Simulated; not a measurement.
**Run report: WS2, single-point calculation**

System: WS2 (P6₃/mmc, 6 atoms in the cell).
Method: DFT r2SCAN, scalar-relativistic, plane waves, PAW, no spin polarisation.

The structure derives from a Materials Project entry. It belongs to a series of runs on one base structure; here: structure listed in a database for this formula (P6_3/mmc, No. 194). Figures and captions count atoms from 1; the log counts them from 0 in places.

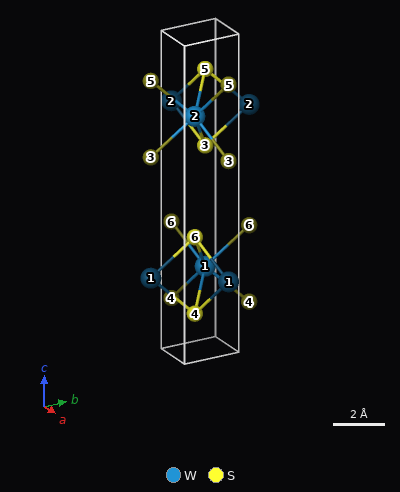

Figure 1. The structure as given in the input (ball-and-stick view of the cell of the calculation, seen slightly off an axis; neighbours outside the cell are drawn fainter; atoms are numbered from 1 in the order of the input). Near neighbours in the crystal (not all of them lie inside the picture): W has 6 S at 2.41 Å; S has 3 W at 2.41 Å.

## Input file
```yaml
crystal:
  lattice:
    - [3.1842228922, 0.0, 0.0]
    - [-1.5921114461, 2.757617916, 0.0]
    - [0.0, 0.0, 12.97828236]
  atoms:
    - { symbol: W, position: [0.33333333, 0.66666667, 0.25] }
    - { symbol: W, position: [0.66666667, 0.33333333, 0.75] }
    - { symbol: S, position: [0.33333333, 0.66666667, 0.62980494] }
    - { symbol: S, position: [0.66666667, 0.33333333, 0.12980494] }
    - { symbol: S, position: [0.33333333, 0.66666667, 0.87019506] }
    - { symbol: S, position: [0.66666667, 0.33333333, 0.37019506] }
basis:
  ecutwfc: 500
kpoints:
  mp_grid: { grid: [6, 6, 2] }
hamiltonian:
  xc: r2scan
scf:
  occupations: { method: gaussian, width: 0.1 }
  lower_state_search: "off"
output:
  forces: true
  stress: true
  eigenvalues: true
```

Machine: 1 thread of Intel Xeon (Granite Rapids), 176 GiB of memory available, shared host.

Launch command:
```bash
dft run input.yaml --threads 1 --pin off --max-ram 2560MiB --backend cpu --events-out ev --progress --plain --runs-dir out
```

## The program's output
```
Engine: dft, x86_64-unknown-linux-gnu
Pseudopotentials: kind: paw
Pseudopotential: W, paw, valence charge 14, recommended cutoff 500 eV (meta_gga), W.paw
Pseudopotential: S, paw, valence charge 6, recommended cutoff 500 eV (meta_gga), S.paw
Functional definition: r2SCAN
  parameter k0 = 0.174
  parameter k1 = 0.065
  parameter a1 = 4.9479
  exchange = r2scan_x(k0 = k0, k1 = k1, a1 = a1)
  correlation = r2scan_c
Crystal: 6 atoms, lattice volume = 113.961 Å³
Basis set: ecut = 500 eV, 2885 PW (Γ), exchange–correlation on 96×96×384 points (64 copies of the dense FFT grid, shifted against one another)
Bands: 32, of which v1, the nominal top of the filled ones, is band 26 counted from 1 (25 counted from 0)
Symmetry: 24 space group operations
Space group: P63/mmc (ITA 194), of the structure as read, at distance tolerance 4.8e-5 Å
k-points: 14 of 72
Non-local potential: W, projectors of the file, l = 0: 3, l = 1: 2, l = 2: 2, l = 3: 1
Non-local potential: S, projectors of the file, l = 0: 2, l = 1: 2, l = 2: 2
PAW form: soft (Blöchl's): semilocal exchange-correlation on the pseudo side does not see the compensation charge
PAW frozen core: W, regenerated for the run's functional (the file was generated under x = pbe(κ = 0.804, μ = 0.2195149727645171), c = pbe(β = 0.06672455060314922))
PAW frozen core: S, regenerated for the run's functional (the file was generated under x = pbe(κ = 0.804, μ = 0.2195149727645171), c = pbe(β = 0.06672455060314922))
PAW one-centre angular grid: W, 590 points (default); XC on 160 Gauss nodes
PAW one-centre angular grid: S, 302 points (default); XC on 160 Gauss nodes
Initial density: superposition of atomic densities (neutral atoms: chi_scale 0, normalization atom), corrected by the library's trained network
Initial wavefunctions: pseudopotential atomic-orbital guess
Functional: x = r2scan, c = r2scan; τ floored in thin density (d = 2e-4 eV/Å³)
SCF iter   1: F=-24423.256630 eV  HF=-24423.159102 eV  |F-HF|=9.75e-2  |Δ(HF+E_count)|=         —  Δρ=7.86e-3  dr2=5.45e-2  dr2_τ=1.65e-1  ethr=1.77e-3  ⟨swp⟩=6.1  Hψ=2120  notcnv=0
preconditioner: auto → Resta (q_TF=auto, 2.394 Å⁻¹)  ε∞=6.6  [insulator: Δε(μ)=1.327 eV  Ē_g=8.786 eV  σ=0.100 eV  W_gap=1.00  n_scr=26 (ndim 8)  ℏωp=20.9 eV  f_vac=0.046  D(μ)=0.00/eV (n_scr^D=0)  ε∞_Penn≈6.6]
SCF iter   2: F=-24423.295730 eV  HF=-24423.293627 eV  |F-HF|=2.10e-3  |Δ(HF+E_count)|=   1.35e-1  Δρ=4.49e-3  dr2=1.39e-2  dr2_τ=2.55e-3  ethr=1.05e-4  ⟨swp⟩=2.0  Hψ=933  notcnv=0  defer=19
SCF iter   3: F=-24423.300543 eV  HF=-24423.297641 eV  |F-HF|=2.90e-3  |Δ(HF+E_count)|=   4.01e-3  Δρ=2.66e-3  dr2=3.37e-3  dr2_τ=3.76e-4  ethr=2.67e-5  ⟨swp⟩=2.4  Hψ=648  notcnv=0  defer=19
SCF iter   4: F=-24423.301233 eV  HF=-24423.301219 eV  |F-HF|=1.42e-5  |Δ(HF+E_count)|=   3.58e-3  Δρ=2.15e-4  dr2=5.03e-5  dr2_τ=6.18e-6  ethr=6.49e-6  ⟨swp⟩=2.0  Hψ=785  notcnv=0  defer=19
SCF iter   5: F=-24423.301252 eV  HF=-24423.301252 eV  |F-HF|=3.38e-7  |Δ(HF+E_count)|=   3.31e-5  Δρ=6.57e-5  dr2=1.07e-5  dr2_τ=4.74e-7  ethr=9.67e-8  ⟨swp⟩=2.1  Hψ=675  notcnv=0  defer=19
SCF iter   6: F=-24423.301255 eV  HF=-24423.301255 eV  |F-HF|=6.57e-9  |Δ(HF+E_count)|=   3.59e-6  Δρ=1.63e-5  dr2=7.56e-7  dr2_τ=2.37e-8  ethr=2.06e-8  ⟨swp⟩=2.0  Hψ=643  notcnv=0  defer=19
SCF iter   7: F=-24423.301256 eV  HF=-24423.301256 eV  |F-HF|=1.00e-8  |Δ(HF+E_count)|=   2.53e-7  Δρ=2.93e-6  dr2=6.85e-9  dr2_τ=3.87e-10  ethr=1.92e-10  ⟨swp⟩=10.4  Hψ=2142  notcnv=0
SCF 1 converged in 7 iterations: F = -24423.301256 eV  dr2 = 6.85e-9
  greatest PAW one-centre occupation: 0.999 electrons in one spin orbital (limit 2), on the W atom at site 1 (counted from 0), in its partial waves of l = 0
SCF converged after 7 iterations
Free energy (F): -24423.301256 eV
Harris-Foulkes:  -24423.301256 eV  (|F-HF|=1.00e-8)
Internal energy: -24423.301256 eV  (E = F + TS)
E sigma→0 (E₀):  -24423.301256 eV
Fermi energy:    11.030332 eV
--- Per-component energies (eV) ---
  E_band       = -470.740253
  E_kinetic    = 1332.326845
  E_local      = -3986.497187  (includes V_loc(G=0)·N_el)
  E_nonlocal   = 115.464629
  E_hartree    = 1605.005517
  E_xc         = -866.284091
  E_vxc        = -899.490450  (∫ρ·V_xc dr)
  E_paw        = -19624.346936  (= ΣΔE_a)
  E_vpaw       = -287.132117  (= ΣTr[D̂ρ^β])
  E_aug_tail   = -0.000097  (compensation charges beyond the density's cutoff)
  E_vtau       = 44.577522  (kinetic-family band-sum trace: ∫τ·v_τ [+ j·A + Jᵃ·Aᵃ] dr)
  E_ewald      = -2997.354970
  E_core_change = -1.614965  (= ΣΔE_core)
  E_smearing   = -0.000000  (= −TS)
  E_closure    = 0.000000  (closes the sum)
  Σ components = -24423.301256   (vs F -24423.301256, Δ=0.00e0)
--- Forces (eV/Å), atoms counted from 1 ---
  atom   1  W      0.00000000     0.00000000     0.00000000
  atom   2  W      0.00000000    -0.00000000     0.00000000
  atom   3  S      0.00000000     0.00000000     0.02835174
  atom   4  S      0.00000000    -0.00000000     0.02835174
  atom   5  S      0.00000000     0.00000000    -0.02835174
  atom   6  S      0.00000000    -0.00000000    -0.02835174
  max |Σ_I F_I| component: 5.78e-18 eV/Å
--- Stress (GPa, compression-positive) ---
       -0.308734       0.000000       0.000000
        0.000000      -0.308734       0.000000
        0.000000       0.000000      -0.115321
  P = ⅓ Tr σ = -0.2443 GPa (-2.443 kbar)
--- Band table (eV; the first three rows and the last of 14) ---
  k-point 0: bands = ["-66.0742", "-66.0742", "-29.7090", "-29.7090", "-29.5523", "-29.5523", "-29.5523", "-29.5523", "-5.7312", "-5.6174", "-4.0469", "-3.8214", "2.8634", "3.5360", "6.7509", "6.7509", "6.7578", "6.7578", "6.8504", "8.0238", "8.0238", "8.0483", "8.0483", "8.5088", "9.4258", "10.3704", "12.8822", "12.8822", "12.8877", "12.8877", "12.9946", "12.9946"]
  k-point 1: bands = ["-66.0742", "-66.0742", "-29.7090", "-29.7090", "-29.5523", "-29.5523", "-29.5523", "-29.5523", "-5.6774", "-5.6774", "-3.9323", "-3.9323", "3.1677", "3.1677", "6.7543", "6.7543", "6.7543", "6.7543", "7.5547", "7.5547", "8.0361", "8.0361", "8.0361", "8.0361", "10.0577", "10.0577", "12.8820", "12.8820", "12.8820", "12.8820", "13.0436", "13.0436"]
  k-point 2: bands = ["-66.0695", "-66.0695", "-29.6923", "-29.6923", "-29.6425", "-29.6425", "-29.5732", "-29.5732", "-5.2739", "-5.1615", "-3.8714", "-3.6737", "3.3876", "4.0479", "5.7420", "5.7739", "6.1154", "6.7280", "7.1758", "7.1944", "7.4055", "7.4374", "8.0545", "8.7535", "9.2950", "9.6449", "12.1877", "12.6415", "12.7621", "12.7646", "12.7792", "13.0132"]
  k-point 13: bands = ["-66.0532", "-66.0532", "-29.8165", "-29.8165", "-29.7812", "-29.7812", "-29.6333", "-29.6333", "-3.1632", "-3.1632", "-3.0292", "-3.0292", "3.8065", "3.8065", "4.2142", "4.2142", "5.1336", "5.1336", "5.6580", "5.6580", "6.4649", "6.4649", "7.3019", "7.3019", "9.7889", "9.7889", "11.7115", "11.7115", "13.3460", "13.3460", "14.0771", "14.0771"]
```

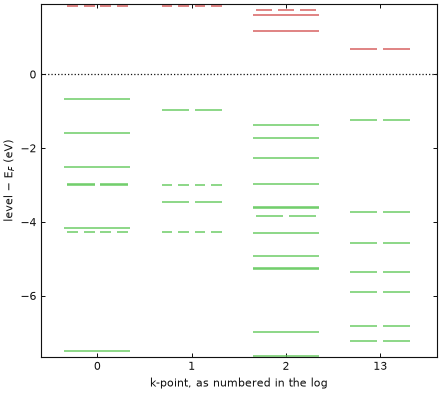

Figure 2. Kohn–Sham levels near the Fermi level (dotted) at the few k-points that the log prints; levels within 0.02 eV of each other stand side by side. Among these points the highest filled and lowest empty levels are 1.34 eV apart, which is the gap on the mesh.

## Key numbers

```tsv
quantity	value
outcome	converged
space group (tolerance 0.01 Å)	P6₃/mmc (194)
electrons treated	52
free energy	−24423.3013 eV
Fermi energy	11.030 eV
gap on the k-point mesh	1.34 eV
pressure	−0.24 GPa
largest force (length of the vector)	0.028 eV/Å
wall time	5.8 s
peak memory	0.63 GiB
```

## Notes

Spin–orbit coupling is left out, which matters for W.
